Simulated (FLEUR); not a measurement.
## CeTiGe3: which magnetic order is lowest

Aim: find out whether CeTiGe3 carries moments, and which collinear order costs least.

Main program and level: FLEUR MaX-R8.1; PBE with U = 6 eV on Ce f; all-electron FLAPW, Dirac cores, scalar-relativistic bands.

Experimental background.

“Quantum tricritical point in the temperature-pressure-magnetic field phase diagram of CeTiGe3” (2017, arxiv:1711.02605) quotes from earlier work for CeTiGe3, hexagonal perovskite BaNiO3-type (earlier report, polycrystalline): moment (ordered moment per Ce) 1.5 μB [literature value; magnetization gives a higher 1.72 muB/Ce; measurement temperature not …].

Report form: the programs' logs are mostly left out.

### Step 1. The starting structure

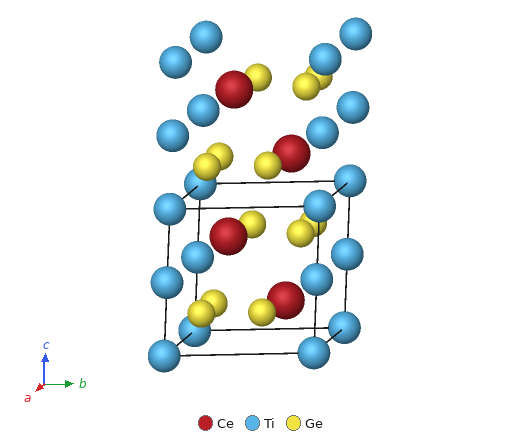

The cell as given, slightly off an axis (cerium red, titanium blue, germanium yellow). 1×1×2 cells are drawn. Some periodic images of atoms are drawn too.

Structure file:

```cif
data_structure
_symmetry_space_group_name_H-M 'P 1'
_symmetry_Int_Tables_number 1
_cell_length_a 6.2497
_cell_length_b 6.2497
_cell_length_c 5.8855
_cell_angle_alpha 90.000
_cell_angle_beta 90.000
_cell_angle_gamma 120.000
_cell_volume 199.08
loop_
_atom_site_label
_atom_site_type_symbol
_atom_site_fract_x
_atom_site_fract_y
_atom_site_fract_z
_atom_site_occupancy
Ce1 Ce 0.33333 0.66667 0.25000 1
Ce2 Ce 0.66667 0.33333 0.75000 1
Ti3 Ti 0.00000 0.00000 0.50000 1
Ti4 Ti 0.00000 0.00000 0.00000 1
Ge5 Ge 0.19789 0.39579 0.75000 1
Ge6 Ge 0.80211 0.60421 0.25000 1
Ge7 Ge 0.60421 0.80211 0.75000 1
Ge8 Ge 0.39579 0.19789 0.25000 1
Ge9 Ge 0.19789 0.80211 0.75000 1
Ge10 Ge 0.80211 0.19789 0.25000 1
```

The cell comes from a database of computed structures and need not be the stable phase.

### Step 2. Start 1: ferro ++

The parallel start comes first: it shows whether parallel moments hold. A Hubbard U acts on the open shell, since semilocal functionals spread its electrons too much.

The file n_mmp_mat seeds the f occupations with whole cubic orbitals by Hund's first rule, so that the U acts from the first pass. inpgen writes inp.xml from crystal.txt; cutoffs, mixing, functional, smearing and local orbitals are then set in the file. The k list default-1 (kpts.xml, not shown) is a Γ-centred 6×6×6 mesh; where the ranks do not divide the number of points, some are split in two of half the weight.

inp.xml reads:

```
<?xml version="1.0" encoding="UTF-8" standalone="no"?>
<fleurInput fleurInputVersion="0.39">
   <comment>
      CeTiGe3
   </comment>
   <calculationSetup>
      <cutoffs Kmax="3.6" Gmax="10.8" GmaxXC="10.8" numbands="0"/>
      <scfLoop itmax="120" minDistance="0.0001" maxIterBroyd="15" imix="Anderson" alpha="0.05" precondParam="0.0" spinf="2.0" sdNocoIR="T"/>
      <coreElectrons ctail="T" frcor="F" kcrel="0" coretail_lmax="0"/>
      <xcFunctional name="pbe" relativisticCorrections="F"/>
      <magnetism jspins="2"/>
      <soc l_soc="F" theta="0.0" phi="0.0" spav="F"/>
      <expertModes spex="0" secvar="F"/>
      <geometryOptimization l_f="F" forcealpha="1.0" forcemix="BFGS" epsdisp="0.00001" epsforce="0.00001"/>
      <ldaU l_linMix="F" mixParam="0.05" spinf="1.0"/>
   </calculationSetup>
   <cell>
      <bzIntegration valenceElectrons="132.0" mode="hist" fermiSmearingEnergy="0.0055124">
         <kPointListSelection listName="default-1"/>
         <xi:include xmlns:xi="http://www.w3.org/2001/XInclude" href="kpts.xml"> </xi:include>
      </bzIntegration>
      <xi:include xmlns:xi="http://www.w3.org/2001/XInclude" href="sym.xml"> </xi:include>
      <bulkLattice scale="1.0">
         <bravaisMatrix>
            <row-1>   11.8102133891029624     0.0000000000566918     0.0000000000000000</row-1>
            <row-2>   -5.9051066945892758    10.2279448190528779     0.0000000000000000</row-2>
            <row-3>    0.0000000000000000     0.0000000000000000    11.1219345594581309</row-3>
         </bravaisMatrix>
      </bulkLattice>
   </cell>
   <atomSpecies>
      <species name="Cerium (Ce1.000" element="Ce" atomicNumber="58">
         <mtSphere radius="2.8" gridPoints="925" logIncrement="0.014"/>
         <atomicCutoffs lmax="10" lnonsphr="8"/>
         <electronConfig flipSpins="F">
            <coreConfig>(1s1/2) (2s1/2) (2p1/2) (2p3/2) (3s1/2) (3p1/2) (3p3/2) (4s1/2) (3d3/2) (3d5/2) (4p1/2) (4p3/2) (4d3/2) (4d5/2)</coreConfig>
            <valenceConfig>(5s1/2) (5p1/2) (5p3/2) (6s1/2) (5d3/2) (5d5/2) (4f5/2) (4f7/2)</valenceConfig>
            <stateOccupation state="(5d3/2)" spinUp="0.2" spinDown="0.2"/>
            <stateOccupation state="(5d5/2)" spinUp="0.3" spinDown="0.3"/>
            <stateOccupation state="(4f5/2)" spinUp="0.4285714285714" spinDown="0.0"/>
            <stateOccupation state="(4f7/2)" spinUp="0.5714285714286" spinDown="0.0"/>
         </electronConfig>
         <energyParameters s="6" p="6" d="5" f="4"/>
         <ldaU l="3" U="6.0" J="0.0" l_amf="F"/>
         <lo type="SCLO" l="0" n="5" eDeriv="0"/>
         <lo type="SCLO" l="1" n="5" eDeriv="0"/>
      </species>
      <species name="Titanium (Ti)" element="Ti" atomicNumber="22">
         <mtSphere radius="2.45" gridPoints="811" logIncrement="0.015"/>
         <atomicCutoffs lmax="10" lnonsphr="8"/>
         <electronConfig flipSpins="F">
            <coreConfig>(1s1/2) (2s1/2) (2p1/2) (2p3/2)</coreConfig>
            <valenceConfig>(3s1/2) (3p1/2) (3p3/2) (4s1/2) (3d3/2) (3d5/2)</valenceConfig>
            <stateOccupation state="(3d3/2)" spinUp="0.400000" spinDown="0.400000"/>
            <stateOccupation state="(3d5/2)" spinUp="0.600000" spinDown="0.600000"/>
         </electronConfig>
         <energyParameters s="4" p="4" d="3" f="4"/>
         <lo type="SCLO" l="0" n="3" eDeriv="0"/>
         <lo type="SCLO" l="1" n="3" eDeriv="0"/>
      </species>
      <species name="Germanium (Ge)" element="Ge" atomicNumber="32">
         <mtSphere radius="2.34" gridPoints="773" logIncrement="0.016"/>
         <atomicCutoffs lmax="8" lnonsphr="6"/>
         <electronConfig flipSpins="F">
            <coreConfig>(1s1/2) (2s1/2) (2p1/2) (2p3/2) (3s1/2) (3p1/2) (3p3/2)</coreConfig>
            <valenceConfig>(4s1/2) (3d3/2) (3d5/2) (4p1/2) (4p3/2)</valenceConfig>
            <stateOccupation state="(4p1/2)" spinUp="0.333333" spinDown="0.333333"/>
            <stateOccupation state="(4p3/2)" spinUp="0.666667" spinDown="0.666667"/>
         </electronConfig>
         <energyParameters s="4" p="4" d="3" f="4"/>
      </species>
   </atomSpecies>
   <atomGroups>
      <atomGroup species="Cerium (Ce1.000">
         <relPos label="                   1">1.000/3.000 -1.000/3.000 1.000/4.000</relPos>
         <relPos label="                   2">-1.000/3.000 1.000/3.000 -1.000/4.000</relPos>
         <force calculate="T" relaxXYZ="TTT"/>
      </atomGroup>
      <atomGroup species="Titanium (Ti)">
         <relPos label="                   3">.0000000000 .0000000000 1.000/2.000</relPos>
         <relPos label="                   4">.0000000000 .0000000000 .0000000000</relPos>
         <force calculate="T" relaxXYZ="TTT"/>
      </atomGroup>
      <atomGroup species="Germanium (Ge)">
         <relPos label="                   5">.1978947600 .3957895200 -1.000/4.000</relPos>
         <relPos label="                   6">-.1978947600 -.3957895200 1.000/4.000</relPos>
         <relPos label="                   7">-.3957895200 -.1978947600 -1.000/4.000</relPos>
         <relPos label="                   8">.3957895200 .1978947600 1.000/4.000</relPos>
         <relPos label="                   9">.1978947600 -.1978947600 -1.000/4.000</relPos>
         <relPos label="                  10">-.1978947600 .1978947600 1.000/4.000</relPos>
         <force calculate="T" relaxXYZ="TTT"/>
      </atomGroup>
   </atomGroups>
   <output dos="F" band="F" slice="F">
      <bandDOS minEnergy="-.5*Htr" maxEnergy="0.5*Htr" sigma="0.015" storeEVData="T"/>
      <plotting iplot="0" polar="F">
         <plot TwoD="T" vec1="  1.0  0.0  0.0" vec2="  0.0  1.0  0.0" vec3="  0.0  0.0  1.0" zero="  0.0  0.0  0.0" file="plot"/>
      </plotting>
      <moessbauerParams electricFieldGradient="F" isomerShift="F" coreHyperfine="F" valenceHyperfine="F"/>
   </output>
</fleurInput>
```

crystal.txt reads:

```
CeTiGe3
&input film=F cartesian=F /
6.24969578150  0.00000000003  0.00000000000
-3.12484789077  5.41239531269  0.00000000000
0.00000000000  0.00000000000  5.88547431010
1.8897261246
1.0 1.0 1.0

10
58 0.33333333333  0.66666666667  0.25000000000 : 1.000
58 0.66666666667  0.33333333333  0.75000000000 : 1.000
22 0.00000000000  0.00000000000  0.50000000000
22 0.00000000000  0.00000000000  0.00000000000
32 0.19789476000  0.39578952000  0.75000000000
32 0.80210524000  0.60421048000  0.25000000000
32 0.60421048000  0.80210524000  0.75000000000
32 0.39578952000  0.19789476000  0.25000000000
32 0.19789476000  0.80210524000  0.75000000000
32 0.80210524000  0.19789476000  0.25000000000

&kpt div1=6 div2=6 div3=6 gamma=T /
```

Run with:

```
> OMP_NUM_THREADS=1 inpgen -f crystal.txt > inpgen.log  # inp.xml is then edited as shown
> OMP_NUM_THREADS=1 mpirun -n 8 fleur_MPI > fleur.log
```

It took 2.8 min on 8 MPI ranks of Arm Neoverse V2, shared host; peak memory 0.99 GiB.

Spin moment in the muffin-tin sphere by atom:

```tsv
atom	spin moment in the muffin-tin sphere (μB)
Ce1	0.973
Ce2	0.973
Ti3	-0.022
Ti4	-0.022
Ge5	-0.007
Ge6	-0.007
Ge7	-0.007
Ge8	-0.007
Ge9	-0.007
Ge10	-0.007
```

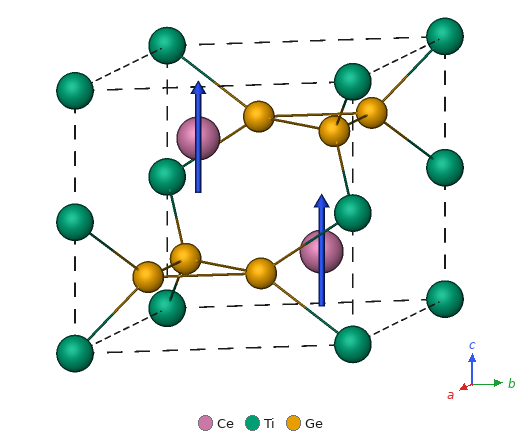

Spin moment in the muffin-tin sphere as arrows, the longest 0.973 μB. Up and down stand for the sign. Arrows give size and sign along the axis of quantisation, drawn up and down the page. Bonds to atoms that aren't drawn are left out. Some periodic images of atoms are drawn too.

This step gave:

- free energy: -871662.2002 eV
- program's band gap on this mesh (in a metal only a level spacing): 0 eV
- magnetization: 1.937 μB
- final state: ferromagnetic

After 26 cycles the largest moment stands at 0.973 μB.

### Step 3. Start 2: antiferro +-

An opposed order shows whether neighbours prefer unlike signs.

inp.xml: that of step 2 with these lines changed.

```diff
@@ -47,2 +47,18 @@
       </species>
+      <species name="Cerium (Ce-1.000" element="Ce" atomicNumber="58">
+         <mtSphere radius="2.8" gridPoints="925" logIncrement="0.014"/>
+         <atomicCutoffs lmax="10" lnonsphr="8"/>
+         <electronConfig flipSpins="F">
+            <coreConfig>(1s1/2) (2s1/2) (2p1/2) (2p3/2) (3s1/2) (3p1/2) (3p3/2) (4s1/2) (3d3/2) (3d5/2) (4p1/2) (4p3/2) (4d3/2) (4d5/2)</coreConfig>
+            <valenceConfig>(5s1/2) (5p1/2) (5p3/2) (6s1/2) (5d3/2) (5d5/2) (4f5/2) (4f7/2)</valenceConfig>
+            <stateOccupation state="(5d3/2)" spinUp="0.2" spinDown="0.2"/>
+            <stateOccupation state="(5d5/2)" spinUp="0.3" spinDown="0.3"/>
+            <stateOccupation state="(4f5/2)" spinUp="0.0" spinDown="0.4285714285714"/>
+            <stateOccupation state="(4f7/2)" spinUp="0.0" spinDown="0.5714285714286"/>
+         </electronConfig>
+         <energyParameters s="6" p="6" d="5" f="4"/>
+         <ldaU l="3" U="6.0" J="0.0" l_amf="F"/>
+         <lo type="SCLO" l="0" n="5" eDeriv="0"/>
+         <lo type="SCLO" l="1" n="5" eDeriv="0"/>
+      </species>
       <species name="Titanium (Ti)" element="Ti" atomicNumber="22">
@@ -75,2 +91,5 @@
          <relPos label="                   1">1.000/3.000 -1.000/3.000 1.000/4.000</relPos>
+         <force calculate="T" relaxXYZ="TTT"/>
+      </atomGroup>
+      <atomGroup species="Cerium (Ce-1.000">
          <relPos label="                   2">-1.000/3.000 1.000/3.000 -1.000/4.000</relPos>
@@ -85,6 +104,9 @@
          <relPos label="                   5">.1978947600 .3957895200 -1.000/4.000</relPos>
+         <relPos label="                   7">-.3957895200 -.1978947600 -1.000/4.000</relPos>
+         <relPos label="                   9">.1978947600 -.1978947600 -1.000/4.000</relPos>
+         <force calculate="T" relaxXYZ="TTT"/>
+      </atomGroup>
+      <atomGroup species="Germanium (Ge)">
          <relPos label="                   6">-.1978947600 -.3957895200 1.000/4.000</relPos>
-         <relPos label="                   7">-.3957895200 -.1978947600 -1.000/4.000</relPos>
          <relPos label="                   8">.3957895200 .1978947600 1.000/4.000</relPos>
-         <relPos label="                   9">.1978947600 -.1978947600 -1.000/4.000</relPos>
          <relPos label="                  10">-.1978947600 .1978947600 1.000/4.000</relPos>
```

crystal.txt: that of step 2 with these lines changed.

```diff
@@ -10,3 +10,3 @@
 58 0.33333333333  0.66666666667  0.25000000000 : 1.000
-58 0.66666666667  0.33333333333  0.75000000000 : 1.000
+58 0.66666666667  0.33333333333  0.75000000000 : -1.000
 22 0.00000000000  0.00000000000  0.50000000000
```

Elapsed: 5.9 min, on 8 MPI ranks; peak memory 1.2 GiB.

Spin moment in the muffin-tin sphere by atom:

```tsv
atom	spin moment in the muffin-tin sphere (μB)
Ce1	0.972
Ce2	-0.972
Ti3	0.000
Ti4	0.000
Ge5	0.000
Ge6	0.000
Ge7	0.000
Ge8	0.000
Ge9	0.000
Ge10	0.000
```

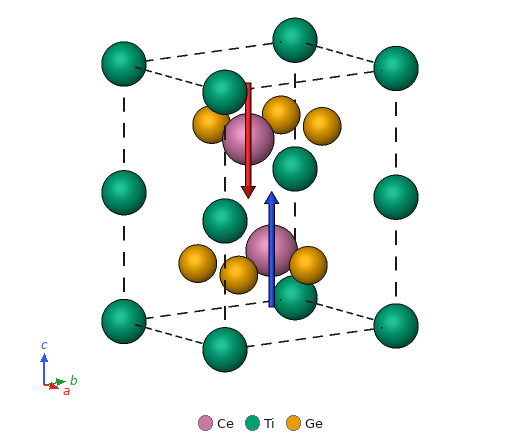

Spin moment in the muffin-tin sphere as arrows, the longest 0.972 μB. Up and down stand for the sign. Arrows give size and sign along the axis of quantisation, drawn up and down the page. The two directions have two colours. Some periodic images of atoms are drawn too.

Read from the output:

```
free energy                                                       : -871662.1926 eV
program's band gap on this mesh (in a metal only a level spacing) : 0.002973 eV
magnetization                                                     : 0 μB
final state                                                       : antiferromagnetic
```

It lies 3.79 meV a seeded atom over the first start, and its largest moment is 0.972 μB against 0.973 μB.

### Step 4. The states side by side

Free energies are divided by the number of seeded atoms.

Orders:

```tsv
start	final state	typed order kept	energy over the lowest (meV a seeded atom)	largest sphere moment (μB)	net moment (μB a primitive cell)	mesh matched	CPU time (s)
ferro ++	ferromagnetic	yes	0	0.9726	1.937	yes	1361
antiferro +-	antiferromagnetic	yes	3.785	0.9723	0	yes	2842
```

### Step 5. Spin–orbit coupling, moments along [001]

Spin–orbit coupling ties the spins to the lattice and lets orbital moments form.

A new self-consistent run of the start ferro ++, with the moments along z. Here n_mmp_mat seeds f states of whole m by Hund's three rules.

inp.xml: that of step 2 with these lines changed.

```diff
@@ -6,3 +6,3 @@
    <calculationSetup>
-      <cutoffs Kmax="3.6" Gmax="10.8" GmaxXC="10.8" numbands="0"/>
+      <cutoffs Kmax="3.6" Gmax="10.8" GmaxXC="10.8" numbands="332"/>
       <scfLoop itmax="120" minDistance="0.0001" maxIterBroyd="15" imix="Anderson" alpha="0.05" precondParam="0.0" spinf="2.0" sdNocoIR="T"/>
@@ -11,3 +11,3 @@
       <magnetism jspins="2"/>
-      <soc l_soc="F" theta="0.0" phi="0.0" spav="F"/>
+      <soc l_soc="T" theta="0.0" phi="0.0" spav="F"/>
       <expertModes spex="0" secvar="F"/>
```

crystal.txt: that of step 2 with these lines changed.

```diff
@@ -20,2 +20,3 @@
 
+&soc 0.0000000 0.0000000 /
 &kpt div1=6 div2=6 div3=6 gamma=T /
```

Wall time 20 min (8 MPI ranks); peak memory 2.5 GiB.

Spin moment in the muffin-tin sphere by atom:

```tsv
atom	spin moment in the muffin-tin sphere (μB)
Ce1	0.994
Ce2	0.994
Ti3	-0.017
Ti4	-0.017
Ge5	-0.004
Ge6	-0.004
Ge7	-0.004
Ge8	-0.004
Ge9	-0.004
Ge10	-0.004
```

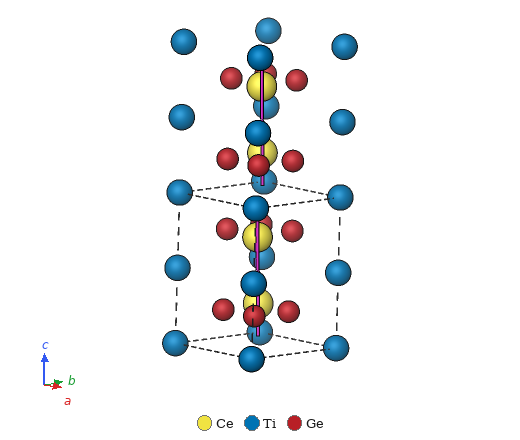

Spin moment in the muffin-tin sphere as arrows, the longest 0.994 μB. Up and down stand for the sign. Arrows give size and sign along the axis of quantisation, drawn up and down the page. 1×1×2 cells are drawn. Some periodic images of atoms are drawn too.

This step gave:

- free energy: -871664.4732 eV
- program's band gap on this mesh (in a metal only a level spacing): 0.006385 eV
- magnetization: 1.978 μB
- final state: ferromagnetic
- orbital moment along the spin: -2.869 μB

Orbital moment in the sphere, along the spin axis by atom:

```tsv
atom	orbital moment in the sphere, along the spin axis (μB)
Ce1	-2.87
Ce2	-2.87
Ti3	-0.02
Ti4	-0.02
Ge5	0.00
Ge6	0.00
Ge7	0.00
Ge8	0.00
Ge9	0.00
Ge10	0.00
```

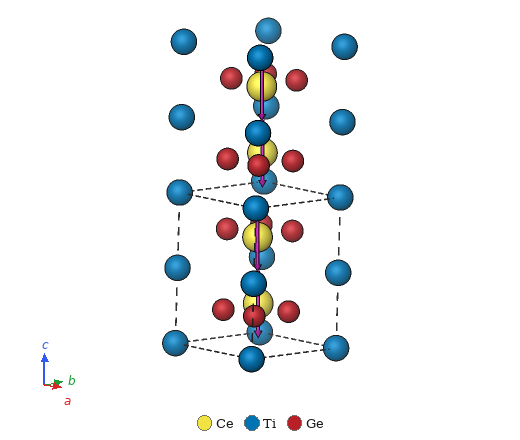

Orbital moment in the sphere, along the spin axis as arrows, the longest 2.87 μB. Up and down stand for the sign. Arrows give size and sign along the axis of quantisation, drawn up and down the page. 1×1×2 cells are drawn. Some periodic images of atoms are drawn too.

### Step 6. Summary of results

| Item | Value |
| --- | --- |
| lowest state found | ferromagnetic (typed ferro ++) |
| largest site spin moment | 0.973 μB |
| next finished state | antiferromagnetic, 3.79 meV a seeded atom higher |
| orbital moment on the atom of largest spin, along its spin (spin–orbit run) | -2.87 μB |
| spin plus orbital moment | Ce 1.88 μB |

The lowest state found is ferromagnetic, reached from the start ferro ++, with moments up to 0.973 μB. The next finished state costs 3.8 meV a seeded atom. The orbital moment is antiparallel to the spin, as Hund's third rule has it for a shell under half filled. The f shell was seeded by Hund's rules, so the run need not end in the lowest state; crystal-field states that mix several m can carry less. This is the lowest of 2 finished starts, no proof of the ground state. Open f shells have many stationary orbital fillings, so the state need not be the lowest, and spin-only moments miss the orbital part.

Calculation against experiment:

| quantity | measured | PBE with U = 6 eV on Ce f, spin plus orbital |
| --- | --- | --- |
| moment (Ce) (μB) | 1.5 | 1.88 (+25.0 %) |

Measured values from arxiv:1711.02605 (2017).

**Verdict.** The moment is off by +25.0 %. No cell relaxation is part of this session.

[Logs and program files are shortened in this print: banners, set-up blocks, solver, clock and traceback lines can be left out without a mark of their own.]

[Logs are printed without paths, hosts, clocks, repeated set-up lines and the standing remarks that a program may print on its own settings, such as how far it seeks lower states.]

[Hosts, paths, dates, database ids (printed as entryN), source tags and the programs' standing remarks are cut or masked in the printed files.]

[Where a cell is said to come from a database of computed structures, the database is the Materials Project.]
